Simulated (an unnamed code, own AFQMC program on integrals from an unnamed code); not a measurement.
**MoHClOF₃ (quartet): quantum Monte Carlo beside coupled cluster as a fragment species, def2-SVP**

Aim: compute MoHClOF₃ (quartet) with auxiliary-field quantum Monte Carlo on the same integrals as coupled cluster, and set the energies side by side.

The runs use the unnamed code, Gaussian basis, and an in-house AFQMC program on its integrals; all values are calculated; def2-SVP, frozen cores.

The runs, in order: PBE (unrestricted); CCSD(T) on UHF; r2SCAN (unrestricted); PBE0 (unrestricted); CCSD(T) on UHF; B3LYP (unrestricted); wB97M-V (unrestricted); B2PLYP (unrestricted); CCSD(T) on UHF; PBE (unrestricted); r2SCAN (unrestricted); PBE0 (unrestricted); B3LYP (unrestricted); wB97M-V (unrestricted); B2PLYP (unrestricted); Phaseless AFQMC, CISD trial on UHF.

19 further runs of the same task are left out: 4 that didn't finish, 15 set aside as unsound or not needed. Runs told in other sessions of the task aren't counted.

## 1. The geometry

The geometry is a PBE0/def2-SVP stationary point (not a proven minimum). No spin-orbit coupling is included. Elements past krypton take def2 core potentials.

7 atoms, charge 0, spin multiplicity 4.

Atoms are counted from 1 here; the program's logs count them from 0.

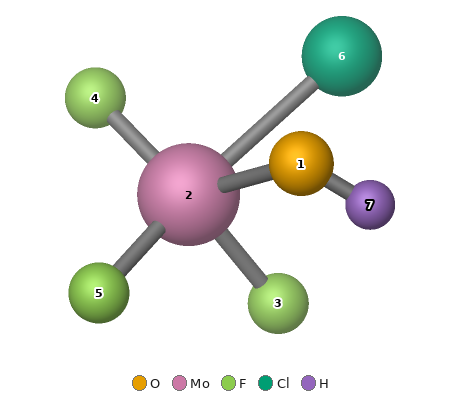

The geometry (oxygen amber, molybdenum pink, fluorine green, chlorine teal, hydrogen purple); atoms are numbered from 1 in the order of the file.

As a file:

```xyz
7
charge 0, multiplicity 4
O    -0.07988   -1.43921    0.37238
Mo   -0.39373    0.37080   -0.39689
F    -1.52099   -0.33768   -1.69016
F     0.77380    1.77764   -0.55327
F    -1.76225    0.94398    0.71617
Cl    1.46752   -1.05403   -1.39456
H    -0.49508   -2.16389   -0.12957
```

## 2. PBE (unrestricted)

File in.yaml:

```yaml
crystal:
  periodic: [false, false, false]
  atoms:
    - {symbol: O, position_ang: [-0.079877, -1.439214, 0.372383]}
    - {symbol: Mo, position_ang: [-0.393729, 0.370801, -0.396895]}
    - {symbol: F, position_ang: [-1.520986, -0.337680, -1.690162]}
    - {symbol: F, position_ang: [0.773799, 1.777635, -0.553269]}
    - {symbol: F, position_ang: [-1.762250, 0.943978, 0.716169]}
    - {symbol: Cl, position_ang: [1.467521, -1.054033, -1.394558]}
    - {symbol: H, position_ang: [-0.495078, -2.163888, -0.129568]}
basis:
  gaussian: {orbitals: def2-SVP}
magnetization: {spin_polarized: true, initial_magnetization: 3}
hamiltonian: {xc: {name: PBE}}
output: {orbitals: {seedname: orbitals}}
```

On the command line:

```console
> dft run in.yaml --threads 1 --pin off --events-out ev --progress --plain --max-ram 8192MiB --backend cpu
```

Output:

```text
Functional definition: PBE
  name "PBE"
  cite "Perdew, Burke & Ernzerhof, Phys. Rev. Lett. 77, 3865 (1996) doi:10.1103/PhysRevLett.77.3865"
  parent pbe
  parameter kappa = 0.804
  parameter beta = 0.06672455060314922
  exchange = pbe_x(kappa = kappa, mu = beta*pi^2/3)
  correlation = pbe_c(beta = beta)
1143 factors; their error is unknown
mean field evaluation 1: about -24559.9826 eV, gradient 5.2e1 eV
mean field evaluation 2: about -24404.9293 eV, gradient 1.9e2 eV
mean field evaluation 4: about -24565.7264 eV, gradient 3.2e1 eV
mean field evaluation 8: about -24569.5013 eV, gradient 2.9e0 eV
mean field evaluation 16: about -24569.4776 eV, gradient 2.0e-3 eV
mean field evaluation 32: about -24568.5288 eV, gradient 7.8e0 eV
mean field -24569.47759853 eV, -902.9116479561 hartree, gradient 2.3e-5 eV, S^2 3.756060; 6 other end points of the search recorded, 0 dependent functions left out
reference -24569.47766985 eV, -902.9116505768 hartree; 35, 32 occupied and 75, 78 virtual orbitals, 1143 factors
Total energy: -24569.47766985 eV, -902.9116505768 hartree
```

It took 9 s on 1 thread of AMD EPYC 7R13 (Zen 3), shared host; peak memory 5 GiB.

From the report: ⟨S²⟩ of the determinant 3.756 (pure quartet: 3.75).

## 3. CCSD(T) on UHF

Edit in.yaml of step 2 so:

```diff
@@ -13,3 +13,2 @@
 magnetization: {spin_polarized: true, initial_magnetization: 3}
-hamiltonian: {xc: {name: PBE}}
-output: {orbitals: {seedname: orbitals}}
+correlation: {method: ccsd_t, electrons: outside_noble_gas, hamiltonian_folder: ham}
```

On the command line:

```console
> dft run in.yaml --threads 1 --pin off --events-out ev --progress --plain --max-ram 24576MiB --backend cuda --devices 0, --max-vram 18GiB
```

Output, cut to the lines that bear on the results:

```text
Functional definition: HF
  name "HF"
  cite "Fock, Z. Phys. 61, 126 (1930) doi:10.1007/BF01340294"
  parent pbe
[...]
1050 factors; integrals over basis functions are off by at most 8.0e-4 eV
[...]
mean field -24501.77360501 eV, -900.4235720853 hartree, gradient 2.9e-6 eV, S^2 3.780922; 16 other end points of the search recorded, 0 dependent functions left out
determinant -24501.77360501 eV, -900.4235720853 hartree, with singles and doubles -24530.31637502 eV, -901.4724995365 hartree
determinant -24500.63421587 eV, -900.3817003067 hartree, with singles and doubles -24528.94745611 eV, -901.4221926942 hartree
determinant -24500.63077750 eV, -900.3815739492 hartree, with singles and doubles -24529.18815208 eV, -901.4310381082 hartree
determinant -24500.36165463 eV, -900.3716838662 hartree, with singles and doubles -24528.97573113 eV, -901.4232317820 hartree
determinant -24499.38744574 eV, -900.3358823496 hartree, with singles and doubles -24527.24119899 eV, -901.3594889016 hartree
determinant -24499.38185864 eV, -900.3356770274 hartree, with singles and doubles -24527.77422873 eV, -901.3790773833 hartree
determinant -24499.12945367 eV, -900.3264013160 hartree, with singles and doubles -24527.53468063 eV, -901.3702741530 hartree
13 core orbitals not correlated: weight in the atoms' cores, before any rotation towards them, 0.972 or more for the frozen orbitals, at most 0.021 for the correlated occupied ones
reference -24501.77360501 eV, -900.4235720853 hartree; 22, 19 occupied and 75, 78 virtual orbitals, 1050 factors
second order -28.18839304 eV of doubles, -0.00000000 eV of singles
cycle   1  -28.54548192 eV  change   -2.7e-3 eV  update   4.6e-3
[...]
cycle  11  -28.54963675 eV  change   -3.0e-5 eV  update   3.6e-5
perturbative correction -0.81235075 eV, -0.0298533395 hartree
Total energy: -24531.13559251 eV, -901.5026052238 hartree
```

Wall time 11 s (1 × NVIDIA H100 80GB HBM3 with 1 thread of AMD EPYC 7R13 (Zen 3), shared host); peak host memory 5 GiB.

From the report: ⟨S²⟩ of the determinant 3.781 (pure quartet: 3.75); correlation -29.3620 eV; T1 0.025; largest double amplitude 0.03.

This run also writes the integrals to the folder ham.

## 4. r2SCAN (unrestricted)

Edit in.yaml of step 3 so:

```diff
@@ -13,2 +13,2 @@
 magnetization: {spin_polarized: true, initial_magnetization: 3}
-correlation: {method: ccsd_t, electrons: outside_noble_gas, hamiltonian_folder: ham}
+hamiltonian: {xc: {name: r2SCAN}}
```

On the command line:

```console
> dft run in.yaml --threads 1 --pin off --events-out ev --progress --plain --max-ram 8192MiB --backend cpu
```

Output, cut to the lines that bear on the results:

```text
Functional definition: r2SCAN
  name "r2SCAN"
  cite "Furness, Kaplan, Ning, Perdew & Sun, J. Phys. Chem. Lett. 11, 8208 (2020) doi:10.1021/acs.jpclett.0c02405"
  cite "Furness, Kaplan, Ning, Perdew & Sun, J. Phys. Chem. Lett. 11, 9248 (2020) doi:10.1021/acs.jpclett.0c03077"
  parent r2scan
[...]
1143 factors; their error is unknown
[...]
mean field -24579.39901849 eV, -903.2762534145 hartree, gradient 3.4e-5 eV, S^2 3.760721; 4 other end points of the search recorded, 0 dependent functions left out
reference -24579.39905795 eV, -903.2762548646 hartree; 35, 32 occupied and 75, 78 virtual orbitals, 1143 factors
Total energy: -24579.39905795 eV, -903.2762548646 hartree
```

Wall time 17 s (1 thread of AMD EPYC 7R13 (Zen 3), shared host); peak memory 5 GiB.

From the report: ⟨S²⟩ of the determinant 3.761 (pure quartet: 3.75).

## 5. PBE0 (unrestricted)

Edit in.yaml of step 4 so:

```diff
@@ -13,2 +13,3 @@
 magnetization: {spin_polarized: true, initial_magnetization: 3}
-hamiltonian: {xc: {name: r2SCAN}}
+hamiltonian: {xc: {name: PBE0}}
+output: {orbitals: {seedname: orbitals}}
```

The command is unchanged.

Output, cut to the lines that bear on the results:

```text
Functional definition: PBE0
  name "PBE0"
  cite "Adamo & Barone, J. Chem. Phys. 110, 6158 (1999) doi:10.1063/1.478522"
  cite "Perdew, Burke & Ernzerhof, Phys. Rev. Lett. 77, 3865 (1996) doi:10.1103/PhysRevLett.77.3865"
  parent pbe
[...]
1050 factors; integrals over basis functions are off by at most 8.0e-4 eV
[...]
mean field -24568.70998634 eV, -902.8834387283 hartree, gradient 5.2e-5 eV, S^2 3.760164; 4 other end points of the search recorded, 0 dependent functions left out
reference -24568.71004121 eV, -902.8834407447 hartree; 35, 32 occupied and 75, 78 virtual orbitals, 1050 factors
Total energy: -24568.71004121 eV, -902.8834407447 hartree
```

Wall time 11 s (1 thread of AMD EPYC 7R13 (Zen 3), shared host); peak memory 5 GiB.

From the report: ⟨S²⟩ of the determinant 3.760 (pure quartet: 3.75).

## 6. CCSD(T) on UHF

Edit in.yaml of step 5 so:

```diff
@@ -11,5 +11,4 @@
 basis:
-  gaussian: {orbitals: def2-SVP}
+  gaussian: {orbitals: def2-TZVPP}
 magnetization: {spin_polarized: true, initial_magnetization: 3}
-hamiltonian: {xc: {name: PBE0}}
-output: {orbitals: {seedname: orbitals}}
+correlation: {method: ccsd_t, electrons: outside_noble_gas}
```

On the command line:

```console
> dft run in.yaml --threads 1 --pin off --events-out ev --progress --plain --max-ram 24576MiB --backend cuda --devices 0, --max-vram 18GiB
```

Output, cut to the lines that bear on the results:

```text
Functional definition: HF
  name "HF"
  cite "Fock, Z. Phys. 61, 126 (1930) doi:10.1007/BF01340294"
  parent pbe
[...]
1549 factors; integrals over basis functions are off by at most 6.0e-4 eV
[...]
mean field -24519.89594731 eV, -901.0895558811 hartree, gradient 3.0e-6 eV, S^2 3.788943; 14 other end points of the search recorded, 0 dependent functions left out
determinant -24519.89594731 eV, -901.0895558811 hartree, with singles and doubles -24557.44009616 eV, -902.4692779031 hartree
determinant -24518.77604945 eV, -901.0484003939 hartree, with singles and doubles -24556.08822610 eV, -902.4195975947 hartree
determinant -24518.77351119 eV, -901.0483071147 hartree, with singles and doubles -24556.28471372 eV, -902.4268183817 hartree
determinant -24518.49990948 eV, -901.0382524372 hartree, with singles and doubles -24556.10838440 eV, -902.4203383985 hartree
determinant -24518.03129390 eV, -901.0210311324 hartree, with singles and doubles -24555.50005349 eV, -902.3979826501 hartree
determinant -24517.58928707 eV, -901.0047876809 hartree, with singles and doubles -24554.47765708 eV, -902.3604102751 hartree
13 core orbitals not correlated: weight in the atoms' cores, before any rotation towards them, 0.967 or more for the frozen orbitals, at most 0.024 for the correlated occupied ones
reference -24519.89594731 eV, -901.0895558811 hartree; 22, 19 occupied and 201, 204 virtual orbitals, 1549 factors
second order -37.35222799 eV of doubles, -0.00000000 eV of singles
cycle   1  -37.45426232 eV  change    -3.6e0 eV  update   3.2e-2
[...]
cycle  13  -37.55206553 eV  change    6.7e-6 eV  update   4.1e-5
perturbative correction -1.56626283 eV, -0.0575590973 hartree
Total energy: -24559.01427566 eV, -902.5271279327 hartree
```

It took 27 s on 1 × NVIDIA H100 80GB HBM3 with 1 thread of AMD EPYC 7R13 (Zen 3), shared host; peak host memory 5 GiB.

From the report: ⟨S²⟩ of the determinant 3.789 (pure quartet: 3.75); correlation -39.1183 eV; T1 0.024; largest double amplitude 0.03.

## 7. B3LYP (unrestricted)

Edit in.yaml of step 6 so:

```diff
@@ -11,4 +11,4 @@
 basis:
-  gaussian: {orbitals: def2-TZVPP}
+  gaussian: {orbitals: def2-SVP}
 magnetization: {spin_polarized: true, initial_magnetization: 3}
-correlation: {method: ccsd_t, electrons: outside_noble_gas}
+hamiltonian: {xc: {name: B3LYP}}
```

On the command line:

```console
> dft run in.yaml --threads 1 --pin off --events-out ev --progress --plain --max-ram 8192MiB --backend cpu
```

Output, cut to the lines that bear on the results:

```text
Functional definition: B3LYP
  name "B3LYP"
  cite "Stephens, Devlin, Chabalowski & Frisch, J. Phys. Chem. 98, 11623 (1994) doi:10.1021/j100096a001"
  cite "Becke, Phys. Rev. A 38, 3098 (1988) doi:10.1103/PhysRevA.38.3098"
  cite "Lee, Yang & Parr, Phys. Rev. B 37, 785 (1988) doi:10.1103/PhysRevB.37.785"
  cite "Vosko, Wilk & Nusair, Can. J. Phys. 58, 1200 (1980) doi:10.1139/p80-159"
[...]
1050 factors; integrals over basis functions are off by at most 8.0e-4 eV
[...]
mean field -24584.09480996 eV, -903.4488205680 hartree, gradient 2.6e-5 eV, S^2 3.758150; 4 other end points of the search recorded, 0 dependent functions left out
reference -24584.09512011 eV, -903.4488319660 hartree; 35, 32 occupied and 75, 78 virtual orbitals, 1050 factors
Total energy: -24584.09512011 eV, -903.4488319660 hartree
```

Wall time 11 s (1 thread of AMD EPYC 7R13 (Zen 3), shared host); peak memory 5 GiB.

From the report: ⟨S²⟩ of the determinant 3.758 (pure quartet: 3.75).

## 8. wB97M-V (unrestricted)

Edit in.yaml of step 7 so:

```diff
@@ -13,2 +13,3 @@
 magnetization: {spin_polarized: true, initial_magnetization: 3}
-hamiltonian: {xc: {name: B3LYP}}
+hamiltonian: {xc: {name: wB97M-V}}
+output: {orbitals: {seedname: orbitals}}
```

The command is unchanged.

Output, cut to the lines that bear on the results:

```text
Functional definition: wB97M-V
  name "wB97M-V"
  cite "Mardirossian & Head-Gordon, J. Chem. Phys. 144, 214110 (2016) doi:10.1063/1.4952647"
  cite "Becke, J. Chem. Phys. 107, 8554 (1997) doi:10.1063/1.475007"
  cite "Vydrov & Van Voorhis, J. Chem. Phys. 133, 244103 (2010) doi:10.1063/1.3521275"
  # Of w^i u^j: cxij and so on, Table III.
[...]
  gx(w, u) = 1 - cx + cx01*u + cx10*w
  gss(w, u) = css00 + css04*u^4 + css10*w + css20*w^2 + css43*w^4*u^3
  gos(w, u) = cos00 + cos10*w + (cos20 + cos21*u)*w^2 + (cos60 + cos61*u)*w^6
[...]
      + integral(e_c_pw_mod_opposite_spin*gos(b97_w_opposite, b97_u_opposite)) + vv10(b, c)
1050 factors; integrals over basis functions are off by at most 8.0e-4 eV
217 factors; integrals over basis functions are off by at most 1.0e-5 eV
[...]
mean field -24577.14393167 eV, -903.1933805025 hartree, gradient 5.9e-5 eV, S^2 3.759117; 6 other end points of the search recorded, 0 dependent functions left out
reference -24577.14401476 eV, -903.1933835560 hartree; 35, 32 occupied and 75, 78 virtual orbitals, 1050 factors
Total energy: -24577.14401476 eV, -903.1933835560 hartree
```

Wall time 50 s (1 thread of AMD EPYC 7R13 (Zen 3), shared host); peak memory 5 GiB.

From the report: ⟨S²⟩ of the determinant 3.759 (pure quartet: 3.75).

## 9. B2PLYP (unrestricted)

Edit in.yaml of step 8 so:

```diff
@@ -13,3 +13,3 @@
 magnetization: {spin_polarized: true, initial_magnetization: 3}
-hamiltonian: {xc: {name: wB97M-V}}
-output: {orbitals: {seedname: orbitals}}
+hamiltonian: {xc: {name: B2PLYP}}
+correlation: {electrons: outside_noble_gas}
```

Same command.

Output, cut to the lines that bear on the results:

```text
Functional definition: B2PLYP
  name "B2PLYP"
  cite "Grimme, J. Chem. Phys. 124, 034108 (2006) doi:10.1063/1.2148954"
  cite "Becke, Phys. Rev. A 38, 3098 (1988) doi:10.1103/PhysRevA.38.3098"
  cite "Lee, Yang & Parr, Phys. Rev. B 37, 785 (1988) doi:10.1103/PhysRevB.37.785"
[...]
1050 factors; integrals over basis functions are off by at most 8.0e-4 eV
[...]
mean field -24556.59760517 eV, -902.4383169305 hartree, gradient 7.7e-6 eV, S^2 3.766776; 6 other end points of the search recorded, 0 dependent functions left out
13 core orbitals not correlated: weight in the atoms' cores, before any rotation towards them, 0.981 or more for the frozen orbitals, at most 0.013 for the correlated occupied ones
reference -24556.59779895 eV, -902.4383240517 hartree; 22, 19 occupied and 75, 78 virtual orbitals, 1050 factors
second order -35.39270856 eV of doubles, -0.00000000 eV of singles
Total energy: -24566.15383027 eV, -902.7895017252 hartree
```

Run time: 21 s. Hardware: 1 thread of AMD EPYC 7R13 (Zen 3), shared host; peak memory 5 GiB.

From the report: ⟨S²⟩ of the determinant 3.767 (pure quartet: 3.75).

## 10. CCSD(T) on UHF

Edit in.yaml of step 9 so:

```diff
@@ -11,5 +11,4 @@
 basis:
-  gaussian: {orbitals: def2-SVP}
+  gaussian: {orbitals: "def2-QZVPP.json"}
 magnetization: {spin_polarized: true, initial_magnetization: 3}
-hamiltonian: {xc: {name: B2PLYP}}
-correlation: {electrons: outside_noble_gas}
+correlation: {method: ccsd_t, electrons: outside_noble_gas}
```

On the command line:

```console
> dft run in.yaml --threads 1 --pin off --events-out ev --progress --plain --max-ram 24576MiB --backend cuda --devices 0, --max-vram 18GiB
```

Output, cut to the lines that bear on the results:

```text
Functional definition: HF
  name "HF"
  cite "Fock, Z. Phys. 61, 126 (1930) doi:10.1007/BF01340294"
  parent pbe
[...]
2576 factors; integrals over basis functions are off by at most 1.0e-3 eV
[...]
mean field -24520.85937763 eV, -901.1249612923 hartree, gradient 6.0e-6 eV, S^2 3.790185; 13 other end points of the search recorded, 0 dependent functions left out
determinant -24520.85937763 eV, -901.1249612923 hartree, with singles and doubles -24561.76988228 eV, -902.6283946083 hartree
determinant -24519.75046707 eV, -901.0842095811 hartree, with singles and doubles -24560.63427095 eV, -902.5866616614 hartree
determinant -24519.74301716 eV, -901.0839358019 hartree, with singles and doubles -24560.41676966 eV, -902.5786686365 hartree
determinant -24518.57042658 eV, -901.0408438930 hartree, with singles and doubles -24558.84176763 eV, -902.5207883794 hartree
13 core orbitals not correlated: weight in the atoms' cores, before any rotation towards them, 0.967 or more for the frozen orbitals, at most 0.025 for the correlated occupied ones
reference -24520.85937763 eV, -901.1249612923 hartree; 22, 19 occupied and 374, 377 virtual orbitals, 2576 factors
second order -40.68830315 eV of doubles, -0.00000000 eV of singles
cycle   1  -40.46516809 eV  change    -4.3e0 eV  update   3.8e-2
[...]
cycle  14  -40.59598452 eV  change    6.2e-6 eV  update   2.6e-5
perturbative correction -1.81846907 eV, -0.0668275056 hartree
Total energy: -24563.27383122 eV, -902.6836637122 hartree
```

Run time: 6.3 min. Hardware: 1 × NVIDIA H100 80GB HBM3 with 1 thread of AMD EPYC 7R13 (Zen 3), shared host; peak host memory 5 GiB.

From the report: ⟨S²⟩ of the determinant 3.790 (pure quartet: 3.75); correlation -42.4145 eV; T1 0.024; largest double amplitude 0.02.

## 11. PBE (unrestricted)

Edit in.yaml of step 10 so:

```diff
@@ -11,4 +11,5 @@
 basis:
-  gaussian: {orbitals: "def2-QZVPP.json"}
+  gaussian: {orbitals: def2-TZVP}
 magnetization: {spin_polarized: true, initial_magnetization: 3}
-correlation: {method: ccsd_t, electrons: outside_noble_gas}
+hamiltonian: {xc: {name: PBE}}
+output: {orbitals: {seedname: orbitals}}
```

The command is unchanged.

Output:

```text
Functional definition: PBE
  name "PBE"
  cite "Perdew, Burke & Ernzerhof, Phys. Rev. Lett. 77, 3865 (1996) doi:10.1103/PhysRevLett.77.3865"
  parent pbe
  parameter kappa = 0.804
  parameter beta = 0.06672455060314922
  exchange = pbe_x(kappa = kappa, mu = beta*pi^2/3)
  correlation = pbe_c(beta = beta)
1227 factors; their error is unknown
mean field evaluation 1: about -24575.1681 eV, gradient 6.1e1 eV
mean field evaluation 2: about -24392.1375 eV, gradient 2.1e2 eV
mean field evaluation 4: about -24581.5719 eV, gradient 3.9e1 eV
mean field evaluation 8: about -24586.8430 eV, gradient 3.7e0 eV
mean field evaluation 16: about -24586.8773 eV, gradient 2.5e-2 eV
mean field evaluation 32: about -24585.0679 eV, gradient 6.0e0 eV
mean field -24586.87730950 eV, -903.5510755403 hartree, gradient 1.2e-5 eV, S^2 3.756965; 4 other end points of the search recorded, 0 dependent functions left out
reference -24586.87737726 eV, -903.5510780304 hartree; 35, 32 occupied and 172, 175 virtual orbitals, 1227 factors
Total energy: -24586.87737726 eV, -903.5510780304 hartree
```

It took 7 s on 1 × NVIDIA H100 80GB HBM3 with 1 thread of AMD EPYC 7R13 (Zen 3), shared host; peak host memory 5 GiB.

From the report: ⟨S²⟩ of the determinant 3.757 (pure quartet: 3.75).

## 12. r2SCAN (unrestricted)

Edit in.yaml of step 11 so:

```diff
@@ -13,3 +13,2 @@
 magnetization: {spin_polarized: true, initial_magnetization: 3}
-hamiltonian: {xc: {name: PBE}}
-output: {orbitals: {seedname: orbitals}}
+hamiltonian: {xc: {name: r2SCAN}}
```

The command is unchanged.

Output, cut to the lines that bear on the results:

```text
Functional definition: r2SCAN
  name "r2SCAN"
  cite "Furness, Kaplan, Ning, Perdew & Sun, J. Phys. Chem. Lett. 11, 8208 (2020) doi:10.1021/acs.jpclett.0c02405"
  cite "Furness, Kaplan, Ning, Perdew & Sun, J. Phys. Chem. Lett. 11, 9248 (2020) doi:10.1021/acs.jpclett.0c03077"
  parent r2scan
[...]
1227 factors; their error is unknown
[...]
mean field -24596.88290250 eV, -903.9187743010 hartree, gradient 7.6e-5 eV, S^2 3.762406; 4 other end points of the search recorded, 0 dependent functions left out
reference -24596.88292434 eV, -903.9187751033 hartree; 35, 32 occupied and 172, 175 virtual orbitals, 1227 factors
Total energy: -24596.88292434 eV, -903.9187751033 hartree
```

It took 7 s on 1 × NVIDIA H100 80GB HBM3 with 1 thread of AMD EPYC 7R13 (Zen 3), shared host; peak host memory 5 GiB.

From the report: ⟨S²⟩ of the determinant 3.762 (pure quartet: 3.75).

## 13. PBE0 (unrestricted)

Edit in.yaml of step 12 so:

```diff
@@ -13,2 +13,3 @@
 magnetization: {spin_polarized: true, initial_magnetization: 3}
-hamiltonian: {xc: {name: r2SCAN}}
+hamiltonian: {xc: {name: PBE0}}
+output: {orbitals: {seedname: orbitals}}
```

Launched as before.

Output:

```text
Functional definition: PBE0
  name "PBE0"
  cite "Adamo & Barone, J. Chem. Phys. 110, 6158 (1999) doi:10.1063/1.478522"
  cite "Perdew, Burke & Ernzerhof, Phys. Rev. Lett. 77, 3865 (1996) doi:10.1103/PhysRevLett.77.3865"
  parent pbe
  parameter a = 0.25
  parameter kappa = 0.804
  parameter beta = 0.06672455060314922
  exchange = (1 - a)*pbe_x(kappa = kappa, mu = beta*pi^2/3) + a*exact_x
  correlation = pbe_c(beta = beta)
1309 factors; their error is unknown
mean field evaluation 1: about -24576.6348 eV, gradient 5.4e1 eV
mean field evaluation 2: about -24504.6168 eV, gradient 1.5e2 eV
mean field evaluation 4: about -24585.5739 eV, gradient 1.0e1 eV
mean field evaluation 8: about -24585.9054 eV, gradient 5.1e-1 eV
mean field evaluation 16: about -24586.0531 eV, gradient 6.6e-3 eV
mean field evaluation 32: about -24585.9553 eV, gradient 1.8e0 eV
mean field -24586.05313886 eV, -903.5207878279 hartree, gradient 2.5e-5 eV, S^2 3.761809; 4 other end points of the search recorded, 0 dependent functions left out
reference -24586.05318393 eV, -903.5207894840 hartree; 35, 32 occupied and 172, 175 virtual orbitals, 1309 factors
Total energy: -24586.05318393 eV, -903.5207894840 hartree
```

Wall time 6 s (1 × NVIDIA H100 80GB HBM3 with 1 thread of AMD EPYC 7R13 (Zen 3), shared host); peak host memory 5 GiB.

From the report: ⟨S²⟩ of the determinant 3.762 (pure quartet: 3.75).

[end of part 1 of 2]
